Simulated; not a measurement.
# Where V_Ga-H puts its levels in the gap of GaN (P6_3mc)

Aim: at which Fermi levels does V_Ga-H in GaN (P6_3mc) change its charge? The model is a cell of 72 host atoms with 1 Ga taken out and 1 H put in.

Main program and level: unnamed code; place-levels on r2SCAN runs: charge-transition levels and formation energies with image-charge correction and potential alignment at the atomic sites; PAW set soft_1.

**Measured values to reproduce.**

For GaN, wurtzite (bulk w-GaN, literature, 300 K), “Vacancy defect in bulk and at (10overline10) surface of GaN: A combined first-principles theoretical and experimental analysis” (2017, arxiv:1710.05670) quotes earlier work: band gap (direct gap at Gamma) 3.4 eV [Rounded room-temperature literature value quoted in passing in the theory part].

### 1. Starting point

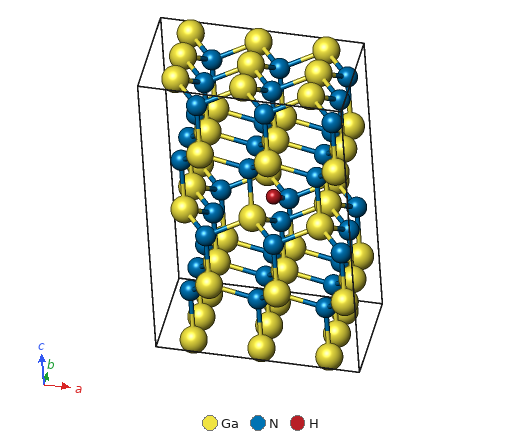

The cell as given, slightly off an axis (gallium yellow, nitrogen blue, hydrogen red). Some periodic images of atoms are drawn too.

The cell holds 72 atoms: 35 Ga, 36 N and 1 H. Its edges and angles: a = 9.550 Å, b = 9.550 Å, c = 10.368 Å, α = 90.0°, β = 90.0°, γ = 120.0°. It derives from GaN (space group P6_3mc). Nearest the centre at fractional (0.444, 0.556, 0.500): H72 at 0.92 Å, N11 at 1.95 Å, N42 at 1.95 Å, N34 at 1.95 Å, N39 at 1.95 Å, Ga44 at 3.18 Å, Ga40 at 3.18 Å, Ga13 at 3.18 Å.

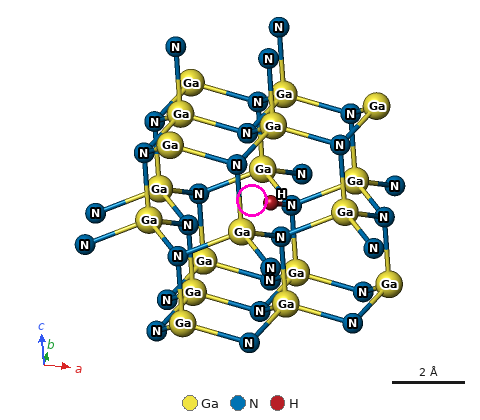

The atoms within 5 Å of the centre. A ring marks the centre wherever it is empty.

Coordinates:

```xyz
72
Lattice="9.5498 0.0000 0.0000 -4.7749 8.2704 0.0000 0.0000 0.0000 10.3677" Properties=species:S:1:pos:R:3 pbc="T T T"
Ga    1.5916    0.9189    2.5873
Ga    0.0000    1.8379    5.1792
N     1.5916    0.9189    4.5405
N     0.0000    1.8379    1.9486
Ga    1.5916    0.9189    7.7711
Ga    0.0000    1.8379   10.3630
N     1.5916    0.9189    9.7243
N     0.0000    1.8379    7.1324
Ga    0.0000    3.6757    2.5873
Ga   -1.5916    4.5947    5.1792
N     0.0000    3.6757    4.5405
N    -1.5916    4.5947    1.9486
Ga    0.0000    3.6757    7.7711
Ga   -1.5916    4.5947   10.3630
N     0.0000    3.6757    9.7243
N    -1.5916    4.5947    7.1324
Ga   -1.5916    6.4325    2.5873
Ga   -3.1833    7.3515    5.1792
N    -1.5916    6.4325    4.5405
N    -3.1833    7.3515    1.9486
Ga   -1.5916    6.4325    7.7711
Ga   -3.1833    7.3515   10.3630
N    -1.5916    6.4325    9.7243
N    -3.1833    7.3515    7.1324
Ga    4.7749    0.9189    2.5873
Ga    3.1833    1.8379    5.1792
N     4.7749    0.9189    4.5405
N     3.1833    1.8379    1.9486
Ga    4.7749    0.9189    7.7711
Ga    3.1833    1.8379   10.3630
N     4.7749    0.9189    9.7243
N     3.1833    1.8379    7.1324
Ga    3.1833    3.6757    2.5873
N     3.1833    3.6757    4.5405
N     1.5916    4.5947    1.9486
Ga    3.1833    3.6757    7.7711
Ga    1.5916    4.5947   10.3630
N     3.1833    3.6757    9.7243
N     1.5916    4.5947    7.1324
Ga    1.5916    6.4325    2.5873
Ga    0.0000    7.3515    5.1792
N     1.5916    6.4325    4.5405
N     0.0000    7.3515    1.9486
Ga    1.5916    6.4325    7.7711
Ga    0.0000    7.3515   10.3630
N     1.5916    6.4325    9.7243
N     0.0000    7.3515    7.1324
Ga    7.9582    0.9189    2.5873
Ga    6.3665    1.8379    5.1792
N     7.9582    0.9189    4.5405
N     6.3665    1.8379    1.9486
Ga    7.9582    0.9189    7.7711
Ga    6.3665    1.8379   10.3630
N     7.9582    0.9189    9.7243
N     6.3665    1.8379    7.1324
Ga    6.3665    3.6757    2.5873
Ga    4.7749    4.5947    5.1792
N     6.3665    3.6757    4.5405
N     4.7749    4.5947    1.9486
Ga    6.3665    3.6757    7.7711
Ga    4.7749    4.5947   10.3630
N     6.3665    3.6757    9.7243
N     4.7749    4.5947    7.1324
Ga    4.7749    6.4325    2.5873
Ga    3.1833    7.3515    5.1792
N     4.7749    6.4325    4.5405
N     3.1833    7.3515    1.9486
Ga    4.7749    6.4325    7.7711
Ga    3.1833    7.3515   10.3630
N     4.7749    6.4325    9.7243
N     3.1833    7.3515    7.1324
H     1.5916    5.4613    4.8780
```

Known beforehand: the electronic dielectric constant, (5.83, 5.83, 6.02), and the static one, (10.10, 10.10, 11.19), computed on the host (DFPT, PBEsol, on the r2SCAN cell), and a cell off the functional's own equilibrium shifts the ionic part.

The cell's shortest repeat is 9.5 Å.

### 2. Charge states

A transition level is the Fermi level at which two charge states cost the same, so each charge needs its own total energy, at its own relaxed structure.

Random displacements of about 0.05 Å break the site symmetry at the start, so that the relaxation can reach a distorted minimum if there is one. Forces are taken at one point at (¼, ¼, ¼). The cell holds 2 electrons more than the neutral one, with a uniform background that keeps it neutral on the whole.

The sampling was tested on the host first: at the k-points planned (1x1x1 shifted 0.25 0.25 0.25) its energy lies -0.023 eV an atom from the dense-mesh value, a large miss, so this sampling is coarse for the host.

One of the inputs; charge, spin and start change from state to state.

File qm2.relax/input.yaml:

```yaml
crystal:
  lattice:
    - [3.18327254, 0.0, 0.0]
    - [-1.59163627, 2.75679489, 0.0]
    - [0.0, 0.0, 5.18383161]
  atoms:
    - { symbol: Ga, position: [0.66666667, 0.33333333, 0.49910624] }
    - { symbol: Ga, position: [0.33333333, 0.66666667, 0.99910624] }
    - { symbol: "N", position: [0.66666667, 0.33333333, 0.87589376] }
    - { symbol: "N", position: [0.33333333, 0.66666667, 0.37589376] }
  supercell: [3, 3, 2]
  defects:
    - { vacancy: 33 }
    - { interstitial: { symbol: H, position: [0.496837, 0.660341, 0.470503] } }
total_charge: -2
basis:
  ecutwfc: 500
  xc_grid: 2
hamiltonian:
  xc: r2scan
  pseudopotentials: { kind: paw, paw: { folder: soft_1 } }
kpoints:
  mp_grid: { grid: [1, 1, 1], shift: [0.25, 0.25, 0.25] }
scf:
  occupations: { method: fixed }
  max_iter: 80
output:
  forces: true
  charged_corrections:
    epsilon: [5.83, 5.83, 6.02]
    static_epsilon: [10.1, 10.1, 11.19]
    defect_position: [0.444444, 0.555556, 0.499553]
relax:
  f_tol: 0.02
  max_steps: 80
  random_displacement: { amplitude: 0.05, seed: 827 }
checkpoint:
  write: "../qm2.relax.run"
  compress: false
  write_wavefunctions: true
  write_every: 100000
```

The run is started by

```
$ dft run input.yaml --threads 4 --pin off --max-ram 15073MiB --backend cpu --events-out ev --progress --plain --runs-dir out
```

Defect states can disperse in a cell of this size, so the energy is taken again at a 2×2×2 shifted mesh, on the relaxed structure.

The run of this state that the levels use, under r2SCAN:

File qm2.point/input.yaml:

```yaml
crystal:
  checkpoint: "../qm2.relax.run"
  host: checkpoint
total_charge: -2
basis:
  ecutwfc: 500
  xc_grid: 2
hamiltonian:
  xc: r2scan
  pseudopotentials: { kind: paw, paw: { folder: soft_1 } }
kpoints:
  mp_grid: { grid: [2, 2, 2], shift: [0.5, 0.5, 0.5] }
scf:
  occupations: { method: fermi_dirac, width: 0.01 }
  max_iter: 80
output:
  forces: true
  eigenvalues: true
  charged_corrections:
    epsilon: [5.83, 5.83, 6.02]
    static_epsilon: [10.1, 10.1, 11.19]
    defect_position: [0.444444, 0.555556, 0.499553]
  eigenstates: { localisation: true }
  populations: true
checkpoint:
  read: "../qm2.relax.run"
  write: "../qm2.point.run"
  compress: false
  write_wavefunctions: false
  write_every: 100000
```

Relaxations under r2SCAN at one point at (¼, ¼, ¼); times on 4 threads of Arm Neoverse V2, shared host:

```csv
charge,moment (μB),occupations,outcome,steps,largest displacement against the far atoms (Å),time
−2,0,fixed,converged,7,0.12,3.4 min
−2,2,fixed,converged,10,0.19,14 min
−1,1,fixed,converged,10,0.20,12 min
0,0,fixed,converged,6,0.19,3.3 min
0,2,fixed,converged,6,0.21,7.4 min
+1,1,fixed,converged,8,0.24,8.4 min
```

Single points under r2SCAN at a 2×2×2 shifted mesh; times on 4 threads of Arm Neoverse V2, shared host:

```csv
charge,moment (μB),occupations,outcome,time
−2,0,fermi-dirac,converged,2.3 min
−2,2,fermi-dirac,converged,6.8 min
−1,1,fermi-dirac,converged,7.2 min
0,0,fermi-dirac,converged,3 min
0,2,fermi-dirac,converged,7.7 min
+1,1,fermi-dirac,converged,6 min
```

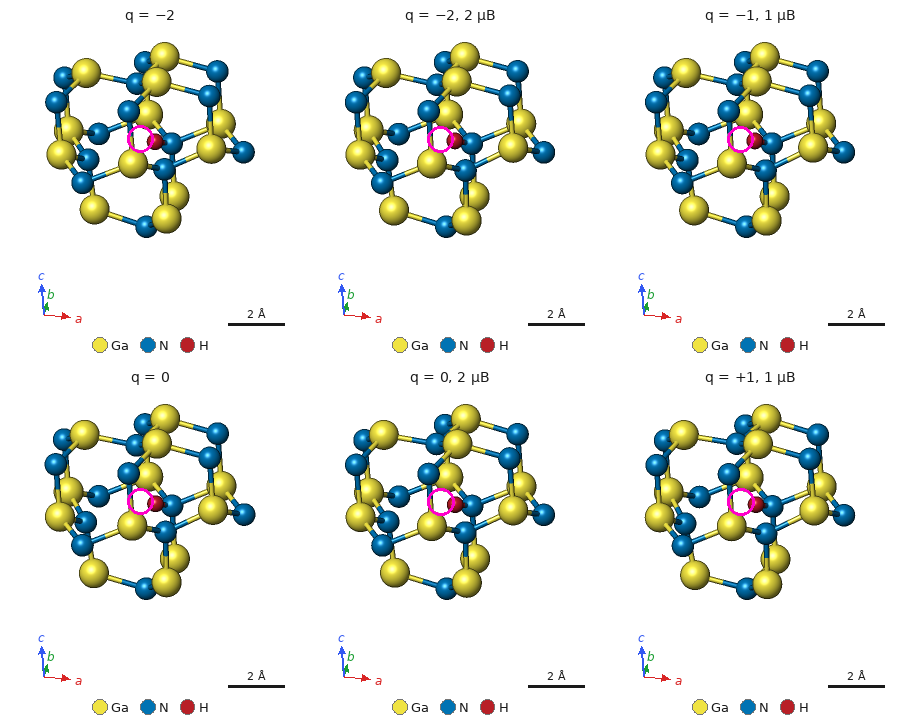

The structures near the centre after relaxation with r2SCAN, by charge. A ring marks the centre wherever it is empty.

Distances (Å) from the ideal centre to the nearest atoms after relaxation with r2SCAN:

```csv
charge,moment (μB),1.,2.,3.,4.,5.,6.
−2,0,H 0.95,N 1.98,N 2.05,N 2.06,N 2.07,Ga 3.11
−2,2,H 0.96,N 1.99,N 2.03,N 2.08,N 2.14,Ga 3.11
−1,1,H 0.96,N 1.99,N 2.04,N 2.08,N 2.14,Ga 3.11
0,0,H 0.97,N 2.00,N 2.09,N 2.11,N 2.14,Ga 3.15
0,2,H 0.98,N 2.00,N 2.05,N 2.11,N 2.16,Ga 3.15
+1,1,H 0.98,N 2.00,N 2.17,N 2.18,N 2.19,Ga 3.19
```

### 3. Levels against the band edges, r2SCAN

A charged cell interacts with its images and the background, and its potential has another zero than the host's. place-levels removes the first by a point-charge model, screened by the static dielectric constant since the ions have relaxed around the charge, and the second by comparing potentials at atoms far from the defect.

The host is a run of the defect-free crystal in the same cutoffs, grids and k-points, so that basis and sampling errors cancel in part in the differences. The host is run in a cell of 4 atoms on a matching mesh. Its band edges are searched through the zone by a band path, so the gap is smaller than, or equal to, that on the mesh. Chemical potentials are energies per atom of Ga (alpha-Ga (Cmce)) and H (H2 molecule), run with the same functional and cutoff.

File levels.point.yaml:

```yaml
host:
  run: host.point.run
states: [qm2.point.run, qm2_M2.point.run, qm1_M1.point.run, q0.point.run, q0_M2.point.run, qp1_M1.point.run]
geometry_from:
  qm2.point.run: qm2.relax.run
  qm2_M2.point.run: qm2_M2.relax.run
  qm1_M1.point.run: qm1_M1.relax.run
  q0.point.run: q0.relax.run
  q0_M2.point.run: q0_M2.relax.run
  qp1_M1.point.run: qp1_M1.relax.run
  host.point.run: host.relax.run
chemical_potentials:
  Ga:
    energy: -3790.270342
    dataset: <sha256 of the dataset>
  H:
    energy: -15.945394
    dataset: "<sha256 of the dataset>"
epsilon: [5.83, 5.83, 6.02]
static_epsilon: [10.1, 10.1, 11.19]
vertical:
  - { from: qm2.point.run, to: qm2.point_neutral.run }
  - { from: qm2_M2.point.run, to: qm2_M2.point_neutral.run }
  - { from: qm1_M1.point.run, to: qm1_M1.point_neutral.run }
  - { from: qp1_M1.point.run, to: qp1_M1.point_neutral.run }
```

The run is started by

```
$ dft place-levels levels.point.yaml -- --threads 4 --pin off --max-ram 15073MiB
```

Numbers of over 12 decimals in the logs are rounded to 6 here.

Output:

```text
[... repeated set-up lines and file paths are left out, and long positions are rounded to six places ...]
(+1/0) 0.040 eV above the valence edge, 2.312 eV under the conduction edge
(0/-1) 0.797 eV above the valence edge, 1.555 eV under the conduction edge
(-1/-2) 1.377 eV above the valence edge, 0.975 eV under the conduction edge
formation energy of charge +1: +5.010 eV with the Fermi level at the valence edge
formation energy of charge 0: +5.050 eV with the Fermi level at the valence edge
formation energy of charge -1: +5.847 eV with the Fermi level at the valence edge
formation energy of charge -2: +7.224 eV with the Fermi level at the valence edge
vertical -2 to 0: no energy, since no alignment is typed
  the change from vertical[0].from (qm2.point.run) to vertical[0].to (qm2.point_neutral.run): by its potential at epsilon [5.83, 5.83, 6.02] it stands at 0.439 0.473 0.460, with an rms radius of about 3.0 Å (1.9 1.2 2.1 Å across the planes of the cell's [...]
vertical -2 to 0: no energy, since no alignment is typed
  the change from vertical[1].from (qm2_M2.point.run) to vertical[1].to (qm2_M2.point_neutral.run): by its potential at epsilon [5.83, 5.83, 6.02] it stands at 0.352 0.500 0.518, with an rms radius of about 4.9 Å (2.6 2.2 3.5 Å across the planes of the cell's [...]
vertical -1 to 0: no energy, since no alignment is typed
  the change from vertical[2].from (qm1_M1.point.run) to vertical[2].to (qm1_M1.point_neutral.run): by its potential at epsilon [5.83, 5.83, 6.02] it stands at 0.351 0.499 0.525, with an rms radius of about 3.6 Å (2.0 1.4 2.7 Å across the planes of the cell's [...]
vertical +1 to 0: no energy, since no alignment is typed
  the change from vertical[3].from (qp1_M1.point.run) to vertical[3].to (qp1_M1.point_neutral.run): by its potential at epsilon [5.83, 5.83, 6.02] it stands at 0.432 0.482 0.517, with an rms radius of about 1.2 Å (0.7 0.0 1.0 Å across the planes of the cell's [...]
  edges by r2scan, gap 2.352 eV; the host is sampled to repeats of 19.10 Å
  the defect's cells are sampled to repeats of 19.10 Å, like sampling
  charge +1: -146580.2097 eV with its correction of -0.104 eV, at epsilon [10.1, 10.1, 11.19], aligned at sites: -0.3138 eV, mean over 33 atomic sites at or beyond 4.77 Å from the defect at [0.4444, 0.5556, 0.4996], with +0.000000 for the charge's moments and [...]
  charge 0: +0.000 eV for its dipole among its images, +0.004 omitted
  charge -1: -146560.4334 eV with its correction of +0.502 eV, at epsilon [10.1, 10.1, 11.19], aligned at sites: -0.2920 eV, mean over 33 atomic sites at or beyond 4.77 Å from the defect at [0.4444, 0.5556, 0.4996], with -0.010826 for the charge's moments and [...]
  charge -2: -146549.5866 eV with its correction of +1.390 eV, at epsilon [10.1, 10.1, 11.19], aligned at sites: -0.2751 eV, mean over 33 atomic sites at or beyond 4.77 Å from the defect at [0.4444, 0.5556, 0.4996], with -0.009178 for the charge's moments and [...]
  charge 0: states[3] (q0.point.run) stands 0.560 eV higher, with a moment of 0.00 μB against 2.00
  charge -2: states[1] (qm2_M2.point.run) stands 2.635 eV higher, with a moment of 2.00 μB against 0.00
  of states[5] (qp1_M1.point.run): stability_check_not_made
  of states[4] (q0_M2.point.run): stability_check_not_made
  of states[2] (qm1_M1.point.run): it parts from the run at its places by a charge that spreads by about 2.7 Å along one vector (1.8 Å or more is wide), by its potential at epsilon [5.83, 5.83, 6.02], taken for that of held ions (one typed too small widens [...]
  of states[0] (qm2.point.run): it parts from the run at its places by a charge that spreads by about 1.9 Å along one vector (1.4 Å or more is wide), by its potential at epsilon [5.83, 5.83, 6.02], taken for that of held ions (one typed too small widens it), [...]
  of states[1] (qm2_M2.point.run): it parts from the run at its places by a charge that spreads by about 3.5 Å along one vector (1.8 Å or more is wide), by its potential at epsilon [5.83, 5.83, 6.02], taken for that of held ions (one typed too small widens [...]
  of vertical[0].from (qm2.point.run): it parts from the run at its places by a charge that spreads by about 1.9 Å along one vector (1.4 Å or more is wide), by its potential at epsilon [5.83, 5.83, 6.02], taken for that of held ions (one typed too small [...]
  vertical[0].to (qm2.point_neutral.run): levels filled in part (TS 0.004 eV): its energy is of no whole electron's
  of vertical[1].from (qm2_M2.point.run): its moments are held at its close (magnetization.spin_locking), by a field of 1.498 eV a Bohr magneton, and its energy and levels are of the state that this holds: a run that lets them go can end lower; [...]
  of vertical[2].from (qm1_M1.point.run): stability_check_not_made; [...]
  of vertical[3].from (qp1_M1.point.run): stability_check_not_made
```

It took 0.57 s on 4 threads of Arm Neoverse V2, shared host.

[end of part 1 of 2]

[Logs are printed without paths, hosts, clocks, repeated set-up lines and the standing remarks that a program may print on its own settings, such as how far it seeks lower states.]

[Hosts, paths, dates, database ids (printed as entryN), source tags and the programs' standing remarks are cut or masked in the printed files.]

[Where a table of states has a column of steps, it counts the stored structures, which are thinned; the runs took as many ionic steps or more.]

[A defect's name tells the site on which it was built; relaxed atoms can leave that site.]

[For some hosts the program warned that the k-mesh of the response run may be too coarse for force constants and the static dielectric constant; such warnings are not shown here.]
